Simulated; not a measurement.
# Single-point calculation of Ba₂Zn₃As₂O₂

Ba₂Zn₃As₂O₂ (I4/mmm, 9 atoms in the cell), computed with DFT PBE, scalar-relativistic, plane waves, PAW, no spin polarisation.

The structure derives from a Materials Project entry. It belongs to a series of runs on one base structure; here: structure listed in a database for this formula (I4/mmm, No. 139).

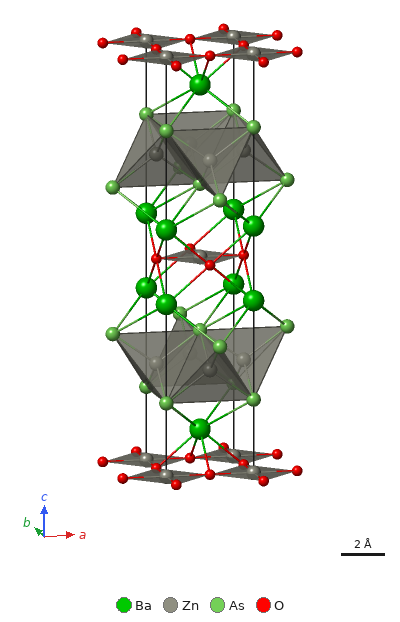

Figure 1. The structure (polyhedral view of the cell 2 times as large as that of the calculation, set on its symmetry axes, seen slightly off an axis; polyhedra are completed across the faces of the cell). An atom can appear more than once, as a periodic image.

Key numbers

```tsv
quantity	value
outcome	converged
space group (tolerance 0.01 Å)	I4/mmm (139)
electrons treated	98
free energy	−32709.8611 eV
Fermi energy	9.740 eV
gap on the k-point mesh	0.12 eV
pressure	−0.97 GPa
largest force (length of the vector)	0.155 eV/Å
hardware	1 thread of Intel Xeon (Granite Rapids), 16 GiB of memory available, shared host
wall time	16 s
peak memory	0.63 GiB
```

The input
```yaml
crystal:
  lattice:
    - [-2.112225, 2.112225, 10.07146]
    - [2.112225, -2.112225, 10.07146]
    - [2.112225, 2.112225, -10.07146]
  atoms:
    - { symbol: Ba, position: [0.589022, 0.589022, 0.0] }
    - { symbol: Ba, position: [0.410978, 0.410978, 0.0] }
    - { symbol: Zn, position: [0.0, 0.0, 0.0] }
    - { symbol: Zn, position: [0.25, 0.75, 0.5] }
    - { symbol: Zn, position: [0.75, 0.25, 0.5] }
    - { symbol: As, position: [0.174943, 0.174943, 0.0] }
    - { symbol: As, position: [0.825057, 0.825057, 0.0] }
    - { symbol: O, position: [0.5, 0.0, 0.5] }
    - { symbol: O, position: [0.0, 0.5, 0.5] }
basis:
  ecutwfc: 420
kpoints:
  mp_grid: { grid: [6, 6, 6] }
hamiltonian:
  xc: pbe
scf:
  occupations: { method: gaussian, width: 0.1 }
  lower_state_search: "off"
output:
  forces: true
  stress: true
  eigenvalues: true
```

Launched with:
```bash
dft run input.yaml --threads 1 --pin off --max-ram 2560MiB --backend cpu --events-out ev --progress --plain --runs-dir out
```

The program's output
```
basis.fft_grid_basis auto: the FFT boxes are laid along the combinations [[1, 0, 1], [0, 1, 1], [0, 0, 1]] of the cell's own vectors, 4.224, 4.224 and 10.505 Å long. The dense box has 30×30×72 points. Along the cell's own vectors, as sized, it would have 72×72×72, 5.76 times as many. Of the 16 symmetry operations that the crystal satisfies within crystal.symmetry.tolerance (time reversal apart; of a slab, those that keep its plane) the dense box along the cell's own vectors carries 16, and the one as laid loses 12 of those. basis.fft_grid_basis: typed keeps the cell's own vectors: state it where this run's energies or levels are differenced outside the engine with another run's, or held beside a run that keeps those vectors.
Engine: dft, x86_64-unknown-linux-gnu
Pseudopotentials: kind: paw
Pseudopotential: Ba, paw, valence charge 10, recommended cutoff 420 eV (normal), Ba.paw
Pseudopotential: Zn, paw, valence charge 12, recommended cutoff 420 eV (normal), Zn.paw
Pseudopotential: As, paw, valence charge 15, recommended cutoff 420 eV (normal), As.paw
Pseudopotential: O, paw, valence charge 6, recommended cutoff 420 eV (normal), O.paw
Functional definition: PBE
  parameter kappa = 0.804
  parameter beta = 0.06672455060314922
  exchange = pbe_x(kappa = kappa, mu = beta*pi^2/3)
  correlation = pbe_c(beta = beta)
Crystal: 9 atoms, lattice volume = 179.735 Å³
Basis set: ecut = 420 eV, 3485 PW (Γ), FFT grids on a1+a3, a2+a3, a3, exchange–correlation on 60×60×144 points (8 copies of the dense FFT grid, shifted against one another)
Bands: 59, of which v1, the nominal top of the filled ones, is band 49 counted from 1 (48 counted from 0)
Symmetry: 16 space group operations
Space group: I4/mmm (ITA 139), of the structure as read, at distance tolerance 5.6e-5 Å
k-points: 30 of 216
Non-local potential: Ba, projectors of the file, l = 0: 3, l = 1: 2, l = 2: 2, l = 3: 2
Non-local potential: Zn, projectors of the file, l = 0: 2, l = 1: 2, l = 2: 3, l = 3: 1
Non-local potential: As, projectors of the file, l = 0: 2, l = 1: 2, l = 2: 3, l = 3: 1
Non-local potential: O, projectors of the file, l = 0: 2, l = 1: 2, l = 2: 1
PAW form: soft (Blöchl's): semilocal exchange-correlation on the pseudo side does not see the compensation charge
PAW one-centre angular grid: Ba, 194 points (default); XC on 64 Gauss nodes
PAW one-centre angular grid: Zn, 590 points (default); XC on 64 Gauss nodes
PAW one-centre angular grid: As, 590 points (default); XC on 64 Gauss nodes
PAW one-centre angular grid: O, 110 points (default); XC on 64 Gauss nodes
Initial density: superposition of atomic densities (neutral atoms: chi_scale 0, normalization atom), corrected by the library's trained network
Initial wavefunctions: pseudopotential atomic-orbital guess
Functional: x = pbe(κ = 0.804, μ = 0.2195149727645171), c = pbe(β = 0.06672455060314922)
SCF iter   1: F=—  HF=-32709.867941 eV  |F-HF|=—  |Δ(HF+E_count)|=         —  Δρ=2.37e-3  dr2=4.47e-2  ethr=1.77e-3  ⟨swp⟩=9.5  Hψ=8334  notcnv=0  defer=4
preconditioner: auto → Resta (q_TF=auto, 2.466 Å⁻¹)  ε∞=6.0  [insulator: Δε(μ)=0.315 eV  Ē_g=10.708 eV  σ=0.100 eV  W_gap=0.79  n_scr=50 (ndim 8)  ℏωp=23.8 eV  f_vac=0.000  D(μ)=0.23/eV (n_scr^D=0)  ε∞_Penn≈6.0]
SCF iter   2: F=—  HF=-32709.862708 eV  |F-HF|=—  |Δ(HF+E_count)|=   5.23e-3  Δρ=1.49e-3  dr2=9.63e-3  ethr=4.56e-5  ⟨swp⟩=1.6  Hψ=2078  notcnv=0  defer=6
SCF iter   3: F=—  HF=-32709.861554 eV  |F-HF|=—  |Δ(HF+E_count)|=   1.15e-3  Δρ=1.08e-3  dr2=2.58e-3  ethr=9.83e-6  ⟨swp⟩=2.0  Hψ=2767  notcnv=0  defer=2
automatic band count: iteration 3 solves 58 bands in place of 59: the levels show a gap, and the empty bands left out lie too high to hold charge; the band table lists the bands solved (type scf.n_extra_bands for more)
SCF iter   4: F=—  HF=-32709.861159 eV  |F-HF|=—  |Δ(HF+E_count)|=   3.94e-4  Δρ=2.60e-4  dr2=1.46e-4  ethr=2.63e-6  ⟨swp⟩=4.1  Hψ=3289  notcnv=0  defer=75
automatic band count: iteration 4 solves 59 bands in place of 58: the levels no longer show a gap clear of their residuals, so the SCF keeps every band
SCF iter   5: F=—  HF=-32709.861196 eV  |F-HF|=—  |Δ(HF+E_count)|=   3.64e-5  Δρ=1.97e-4  dr2=6.32e-5  ethr=1.49e-7  ⟨swp⟩=2.0  Hψ=3469  notcnv=0  defer=75
SCF iter   6: F=—  HF=-32709.861109 eV  |F-HF|=—  |Δ(HF+E_count)|=   8.70e-5  Δρ=7.50e-5  dr2=1.08e-5  ethr=6.45e-8  ⟨swp⟩=2.0  Hψ=2457  notcnv=0  defer=75
SCF iter   7: F=—  HF=-32709.861107 eV  |F-HF|=—  |Δ(HF+E_count)|=   1.46e-6  Δρ=1.93e-5  dr2=5.81e-7  ethr=1.10e-8  ⟨swp⟩=2.0  Hψ=2846  notcnv=0  defer=75
SCF iter   8: F=—  HF=-32709.861108 eV  |F-HF|=—  |Δ(HF+E_count)|=   1.95e-7  Δρ=1.01e-5  dr2=1.97e-7  ethr=1.02e-10  ⟨swp⟩=12.9  Hψ=10177  notcnv=0
SCF iter   9: F=-32709.861107 eV  HF=-32709.861108 eV  |F-HF|=1.50e-8  |Δ(HF+E_count)|=   5.95e-8  Δρ=2.65e-6  dr2=1.52e-8  ethr=1.02e-10  ⟨swp⟩=5.0  Hψ=6879  notcnv=0
SCF 1 converged in 9 iterations: F = -32709.861107 eV  dr2 = 1.52e-8
  greatest PAW one-centre occupation: 0.999 electrons in one spin orbital (limit 2), on the As atom at site 6 (counted from 0), in its partial waves of l = 2
```

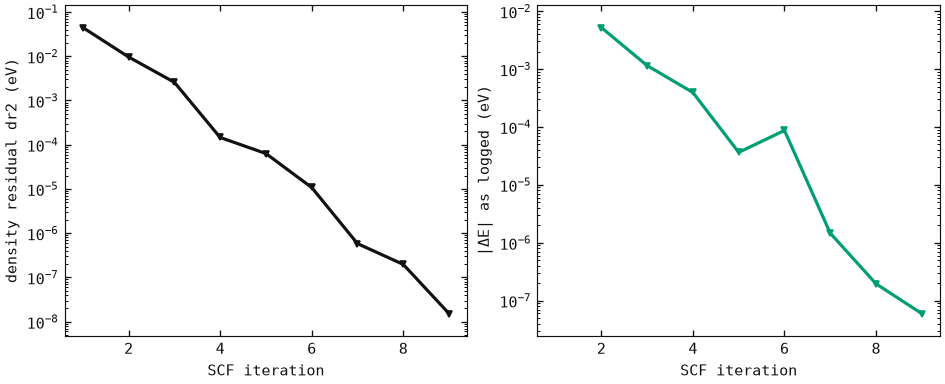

Figure 2. Convergence of the self-consistent field: density residual dr2 and size of the energy change against the SCF iteration. The residual falls at every step.

```
SCF converged after 9 iterations
Free energy (F): -32709.861107 eV
Harris-Foulkes:  -32709.861108 eV  (|F-HF|=1.50e-8)
Internal energy: -32709.860288 eV  (E = F + TS)
E sigma→0 (E₀):  -32709.860698 eV
Entropy (-TS):   -0.000820 eV (-0.091 meV/atom)
Fermi energy:    9.740489 eV
--- Per-component energies (eV) ---
  E_band       = -386.342740
  E_kinetic    = 1286.491389
  E_local      = -10789.249575  (includes V_loc(G=0)·N_el)
  E_nonlocal   = 713.410873
  E_hartree    = 5026.859993
  E_xc         = -1055.592110
  E_vxc        = -776.635514  (∫ρ·V_xc dr)
  E_paw        = -19924.107991  (= ΣΔE_a)
  E_vpaw       = -874.091413  (= ΣTr[D̂ρ^β])
  E_aug_tail   = 0.003739  (compensation charges beyond the density's cutoff)
  E_ewald      = -7967.676605
  E_smearing   = -0.000820  (= −TS)
  E_closure    = -0.000000  (closes the sum)
  Σ components = -32709.861107   (vs F -32709.861107, Δ=0.00e0)
--- Forces (eV/Å), atoms counted from 1 ---
  atom   1  Ba    -0.00000000    -0.00000000    -0.15467276
  atom   2  Ba    -0.00000000    -0.00000000     0.15467276
  atom   3  Zn    -0.00000000     0.00000000     0.00000000
  atom   4  Zn     0.00000000     0.00000000     0.00000000
  atom   5  Zn    -0.00000000     0.00000000    -0.00000000
  atom   6  As    -0.00000000     0.00000000    -0.01667061
  atom   7  As     0.00000000     0.00000000     0.01667061
  atom   8  O     -0.00000000     0.00000000     0.00000000
  atom   9  O      0.00000000    -0.00000000    -0.00000000
  max |Σ_I F_I| component: 2.78e-17 eV/Å
--- Stress (GPa, compression-positive) ---
       -0.943324      -0.000000       0.000000
       -0.000000      -0.943324      -0.000000
        0.000000      -0.000000      -1.037745
  P = ⅓ Tr σ = -0.9748 GPa (-9.748 kbar)
--- Band table (eV; the first three rows and the last of 30) ---
  k-point 0: bands = ["-25.1513", "-25.1513", "-25.1509", "-25.1509", "-25.1475", "-25.1474", "-25.1422", "-25.1419", "-25.1389", "-25.1387", "-17.4075", "-17.2984", "-8.1547", "-7.2726", "-2.8563", "-2.5792", "-2.5792", "-2.5430", "-2.4001", "-2.4001", "-1.4218", "-0.5930", "2.2968", "2.3786", "2.3922", "2.3922", "2.5045", "2.7044", "2.7044", "2.7707", "2.8412", "3.0293", "3.2094", "3.2544", "3.2544", "3.4560", "3.8782", "5.4306", "5.4386", "5.4386", "6.1742", "6.8188", "7.5100", "7.5100", "7.6068", "7.6068", "9.0378", "9.6418", "9.6418", "9.7582", "10.0674", "11.3934", "11.4761", "12.4521", "13.2866", "13.9191", "14.5407", "14.5407", "14.6079"]
  k-point 1: bands = ["-25.1514", "-25.1512", "-25.1511", "-25.1509", "-25.1474", "-25.1473", "-25.1419", "-25.1417", "-25.1390", "-25.1388", "-17.3853", "-17.2820", "-8.0560", "-7.3938", "-3.0853", "-2.6381", "-2.5414", "-2.5290", "-2.4198", "-2.3488", "-1.3025", "-0.5191", "2.2992", "2.4391", "2.4703", "2.4738", "2.4934", "2.7103", "2.7371", "2.7903", "2.8110", "2.8926", "3.1370", "3.2060", "3.2252", "3.3920", "3.3976", "4.8207", "5.5586", "6.2734", "6.2970", "6.3364", "7.0343", "7.2026", "7.2253", "7.7414", "8.6854", "8.7685", "8.8366", "11.1610", "12.0175", "12.3387", "12.8642", "12.8699", "13.0496", "13.1220", "13.3160", "14.2234", "14.6479"]
  k-point 2: bands = ["-25.1515", "-25.1514", "-25.1510", "-25.1509", "-25.1472", "-25.1471", "-25.1413", "-25.1412", "-25.1391", "-25.1391", "-17.3417", "-17.2496", "-7.8412", "-7.6179", "-3.1289", "-2.8439", "-2.7721", "-2.4951", "-2.4367", "-2.2791", "-0.8566", "-0.5729", "2.2853", "2.4879", "2.5248", "2.5664", "2.6212", "2.7010", "2.7079", "2.7149", "2.7715", "2.7735", "2.8647", "2.8819", "3.1640", "3.1784", "3.3014", "3.9195", "5.3055", "5.3164", "6.5536", "7.0036", "7.1601", "7.2752", "7.3834", "7.8876", "7.9070", "7.9153", "8.4549", "12.0119", "12.1162", "12.5274", "12.5872", "13.2335", "13.3533", "14.5630", "14.8618", "14.8825", "15.2752"]
  k-point 29: bands = ["-25.1513", "-25.1513", "-25.1509", "-25.1509", "-25.1475", "-25.1474", "-25.1422", "-25.1419", "-25.1389", "-25.1387", "-17.4074", "-17.2985", "-8.1544", "-7.2726", "-2.7688", "-2.6613", "-2.5791", "-2.5791", "-2.4002", "-2.4002", "-1.3908", "-0.5873", "2.2968", "2.3782", "2.3935", "2.3935", "2.5039", "2.7045", "2.7045", "2.7708", "2.8412", "3.0293", "3.2462", "3.2544", "3.2544", "3.4560", "3.8782", "5.1247", "5.4309", "5.4309", "6.8093", "6.8207", "7.3307", "7.3307", "7.8602", "7.8602", "7.9799", "9.5527", "9.5527", "9.9505", "10.8342", "11.3420", "11.9926", "12.0445", "12.9586", "14.0381", "14.1837", "14.6360", "14.6360"]
```

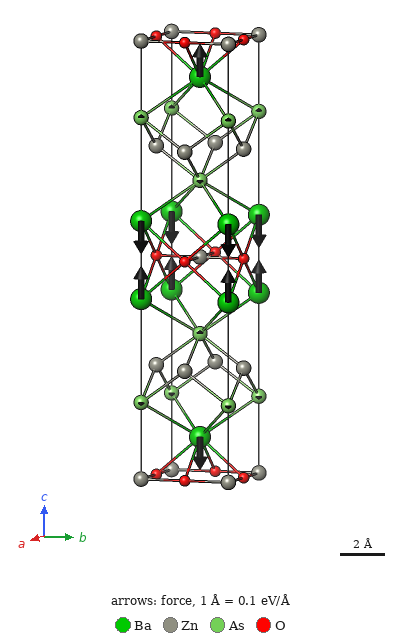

Figure 3. Forces on the atoms as black arrows (ball-and-stick view of the cell 2 times as large as that of the calculation, set on its symmetry axes, seen slightly off an axis). The largest act on Ba1, Ba2 (0.15 eV/Å). Atoms are counted from 1 in the order of the input and aren't labelled in the picture. The geometry is not a stationary point of this energy.

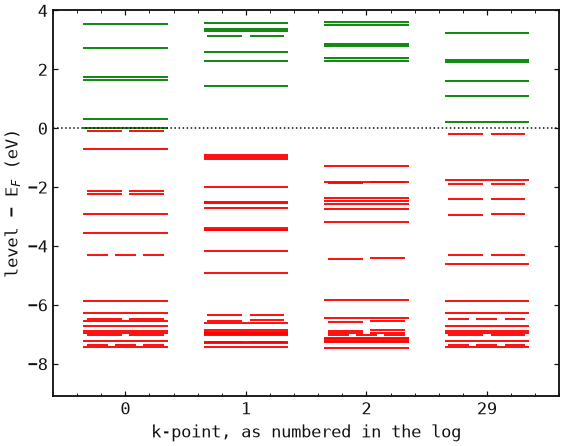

Figure 4. Kohn–Sham levels near the Fermi level (dotted) at the few k-points that the log prints; levels within 0.02 eV of each other stand side by side. Among these points the highest filled and lowest empty levels are 0.12 eV apart, which is the gap on the mesh.
